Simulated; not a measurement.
# TePb (Fm-3m): converging the G0W0 gap, part 2 of 2

How do accuracy and time trade against each other in G0W0 on TePb (Fm-3m)?

G0W0 on PBE, plane waves, PAW. Known limits of the many-body steps: not at the basis limit; model gap, bands may invert with spin-orbit coupling; mesh may overstate the screening; no spin-orbit coupling; coarse k mesh.

So far. Step 4 (433 empty bands, screening to 200 eV): Against the run with 4×4×4 mesh, 201 empty bands, screening to 120 eV, the gap moves by +0.08 eV. Step 5 (Changing the frequency model: 4×4×4 mesh, 201 empty …): Against the run with 4×4×4 mesh, 201 empty bands, screening to 120 eV, the gap moves by −0.05 eV.

## Step 6: Changing the files: 4×4×4 mesh, 201 empty bands, screening to 120 eV, hard PAW files

Other atomic data (hard PAW) test the pseudisation: the cutoff goes from 420 to 640 eV and the valence electrons from 30 to 38, which opens shells that were frozen.

File input.yaml:

```yaml
crystal:
  lattice:
    - [0.0, 3.231, 3.231]
    - [3.231, 0.0, 3.231]
    - [3.231, 3.231, 0.0]
  atoms:
    - { symbol: Te, position: [0.5, 0.5, 0.5] }
    - { symbol: Pb, position: [0.0, 0.0, 0.0] }
kpoints:
  mp_grid: { grid: [4, 4, 4] }
hamiltonian:
  xc: pbe
  pseudopotentials: { kind: paw, source: dft }
scf:
  occupations: { method: fixed }
gw:
  n_empty_bands: 201
  ecut_chi: 120
  qp_bands: [v2, c2]
  qp_kpoints: band_edges
  screening: { model: contour_deformation }
```

Started as:

```bash
dft run input.yaml --threads 3 --pin off --max-ram 92160MiB --backend cuda --events-out ev --progress --plain --runs-dir out --devices 1 --max-vram 13GiB  # rebuilt from the run's record
```

Numbers of over 12 decimals in the logs are rounded to 6 here.

The program printed:

```text
GPUs: using 1 of 1 available (devices: 1).
[...]
GPU FFT provider: cuFFT
GPU libraries: cuBLAS 13.8.2, cuFFT 12.4.0, cuSOLVER 12.3.4
Crystal: 2 atoms, lattice volume = 67.459 Å³
Basis set: ecut = 640 eV, 2445 PW (Γ)
Bands: 23, of which v1, the nominal top of the filled ones, is band 19 counted from 1 (18 counted from 0)
Symmetry: 48 space group operations
[...]
k-points: 8 of 64
[...]
5    20     11.7190    -9.5424    -3.4507   -12.8908  0.7599    11.6168    11.6165  root
     5    21     11.8253    -9.2008    -3.4122   -12.5049  0.7575    11.7175    11.7172  root
     7    18      6.2516   -14.5614     2.8062   -11.3475  0.6749     5.8350     5.8439  root
     7    19      9.6786   -15.7286     0.9995   -14.3397  0.7478     9.2856     9.2894  root
     7    20     11.7137    -8.7070    -3.5992   -12.2170  0.7615    11.6246    11.6244  root
     7    21     15.2630    -7.1961    -4.6585   -11.7192  0.7332    15.1282    15.1278  root
[key lines of the parts left out:]
SCF converged after 7 iterations
Free energy (F): -22276.259112 eV
Fermi energy:    10.039535 eV
```

It took 7.4 s on 1 × NVIDIA H100 80GB HBM3 (shared by 6 runs) with 3 threads of AMD EPYC 7R13 (Zen 3), shared host; peak memory 1.2 GiB.

This step gave:

```yaml
bands_summed: 220
rpa_eps_infinity_on_this_mesh_eigenvalues: 38.86, 38.86, 38.86
plane_waves_in_the_screening_matrix: 181
g0w0_gap_on_the_mesh: 0.9119 eV
k_of_the_valence_top: 0, 0, -0.5
k_of_the_conduction_bottom: 0, 0, -0.5
starting_gap_on_the_mesh: 0.7331 eV
least_direct_g0w0_gap_on_the_computed_points: 0.9119 eV
```

Against the run with 4×4×4 mesh, 201 empty bands, screening to 120 eV, the gap moves by −0.02 eV.

## Step 7: The runs together

Times are wall times on 1 × NVIDIA H100 80GB HBM3 (shared by 6 runs) with 3 threads of AMD EPYC 7R13 (Zen 3), shared host, good to a factor of about two.

```
 mesh        files            frequency  bands summed  cutoff (eV)  start (eV)  G0W0 (eV)   time  host memory (GiB)
4×4×4  default PAW  contour deformation            86           60       0.730      0.827  4.9 s                1.1
4×4×4  default PAW  contour deformation           216          120       0.730      0.935    7 s                1.1
4×4×4  default PAW  contour deformation           448          200       0.730      1.019    7 s                1.4
4×4×4  default PAW         plasmon pole           216          120       0.730      0.882  8.4 s                1.2
4×4×4     hard PAW  contour deformation           220          120       0.733      0.912  7.4 s                1.2
```

The parts of the quasiparticle energy at the two band edges (eV; QP = start + Σx + Σc − Vxc):

```
      run               edge  start      Σx     Σc     Vxc     Z    QP
 86 bands        valence top   8.70  -15.41   0.90  -14.53  0.76  8.72
 86 bands  conduction bottom   9.43   -8.04  -3.15  -11.32  0.77  9.55
216 bands        valence top   8.70  -15.41   0.54  -14.53  0.76  8.36
216 bands  conduction bottom   9.43   -8.04  -3.41  -11.32  0.77  9.29
448 bands        valence top   8.70  -15.41   0.36  -14.53  0.76  8.18
448 bands  conduction bottom   9.43   -8.04  -3.50  -11.32  0.77  9.20
```

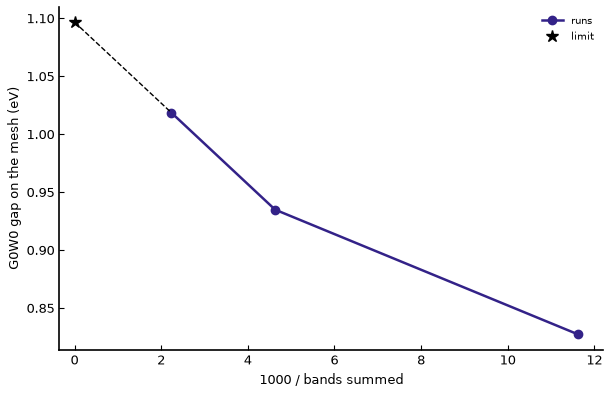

The gap against one over the number of bands; the dashed line carries the two highest rungs to the limit.

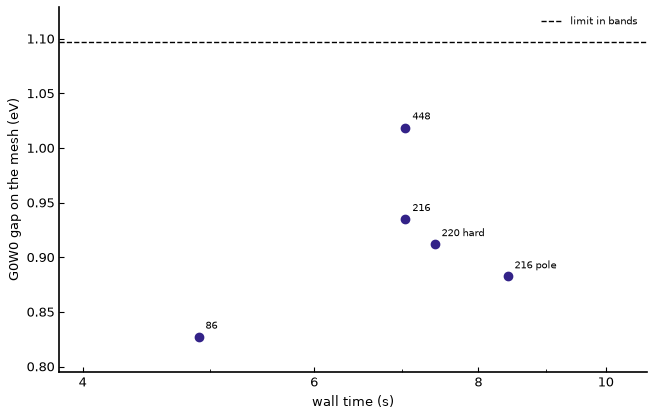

Result against wall time.

## Step 8: Outcome

```yaml
86_bands_60_ev: 0.827 eV
216_bands_120_ev: 0.935 eV
448_bands_200_ev: 1.019 eV
estimated_limit_in_bands_and_cutoff: 1.10 eV
mesh_and_start: 4×4×4, PBE
```

**Reading.** A line in one over the bands through the two highest rungs gives 1.10 eV, +0.08 eV from the top rung; the pair below gives 1.01 eV, so the estimate is still climbing. The rungs stand 0.27 eV (86 bands), 0.16 eV (216 bands) and 0.08 eV (448 bands) from it. From 86 to 448 bands the gap moves by +0.19 eV. Σc changes by −0.54 eV at the valence top and −0.35 eV at the conduction bottom, so the levels themselves move more than the gap between them. The plasmon-pole model gives −0.05 eV against contour deformation, 26 % of the correction, and saved no time in this program. Hard PAW files move the gap by −0.02 eV at equal bands and cutoff, +0.003 eV of it in the start. The cheapest rung within 0.1 eV of this estimate is that with 448 bands (7 s). The 4×4×4 mesh is coarse for this cell (its supercell is 18 Å along the shortest edge). The RPA ε∞ on it, from the PBE start, is 39.06; such meshes misread the long-range screening, most where the gap is narrow. Where an edge is built on 6p states of lead, bismuth or thallium, scalar-relativistic gaps usually stand too wide, by a few tenths to over one eV. The RPA ε∞ on this mesh reaches over 25; with a narrow direct gap a coarse mesh can overstate it, and the correction is then too small. The many-body steps are scalar-relativistic: spin-orbit coupling is not in them.

[Paths, hosts, dates, memory and timing lines, banners, echoed tables and standing remarks are left out of the program output.]

[Logs are printed without paths, hosts, clocks, repeated set-up lines and the standing remarks that a program may print on its own settings, such as how far it seeks lower states.]

[Runs of the session that timed out or met a known fault of the program may be left out.]

[Cells called generated may have been cut or substituted from an entry of the Crystallography Open Database or the Materials Project.]

[Hosts, paths, dates, database ids (printed as entryN), source tags and the programs' standing remarks are cut or masked in the printed files.]
